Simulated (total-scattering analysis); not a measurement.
# Coordination and bond angles in glassy 63SiO₂–13GeO₂–24Nd₂O₃ (mol %)

Glassy 63SiO₂–13GeO₂–24Nd₂O₃ (mol %) at 300 K, in a periodic box of 601 atoms; classical molecular dynamics, Morse and Coulomb pair potential with partial charges (Pedone, Malavasi, Menziani, Cormack and Segre, J. Phys. Chem. B 110, 11780 (2006)). The density is 5.52 g/cm³, the mean pressure 15.1 GPa. All curves are averages over 8.0 ps. How it was made: 601 atoms placed at random at 4.16 g/cm³, melted at 3500 K for 8 ps, cooled at 200 K/ps. So fast a quench leaves no time for crystals.

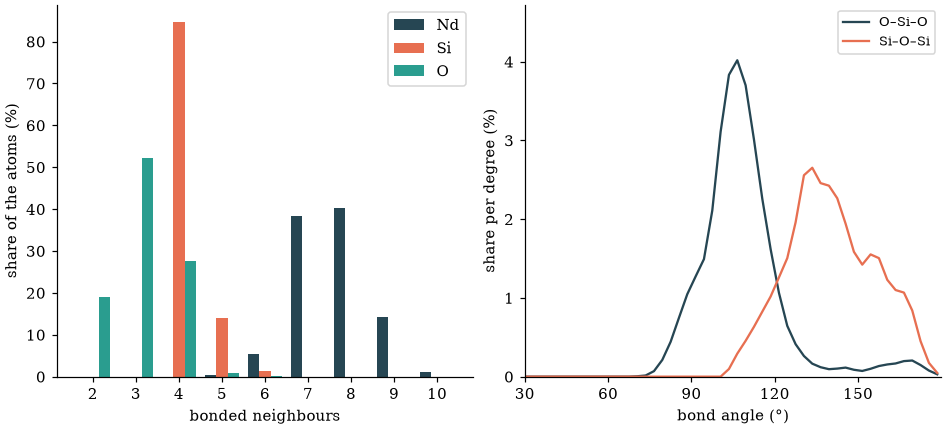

Two atoms count as bonded up to 2.14 Å for Si–O, 2.36 Å for Ge–O and 3.06 Å for Nd–O, each the first minimum of its pair function. Ge has no bars, having too few atoms. Nd atoms have seven or eight neighbours about equally often (38 and 40 %; 7.66 on average). 85 % of the Si atoms have four neighbours (4.17 on average). 52 % of the O atoms have three neighbours (3.11 on average). The O–Si–O angle is most often about 106°, near the 109.5° in a regular tetrahedron. The Si–O–Si angle is most often about 133°.

Values given without a source come from calculations.

Cost of the run (LAMMPS, dynamics of 19621 steps in all, Nd82Si109Ge23O387, 601 atoms): 48 s of wall time on 1 thread of Arm Neoverse V2, shared host.
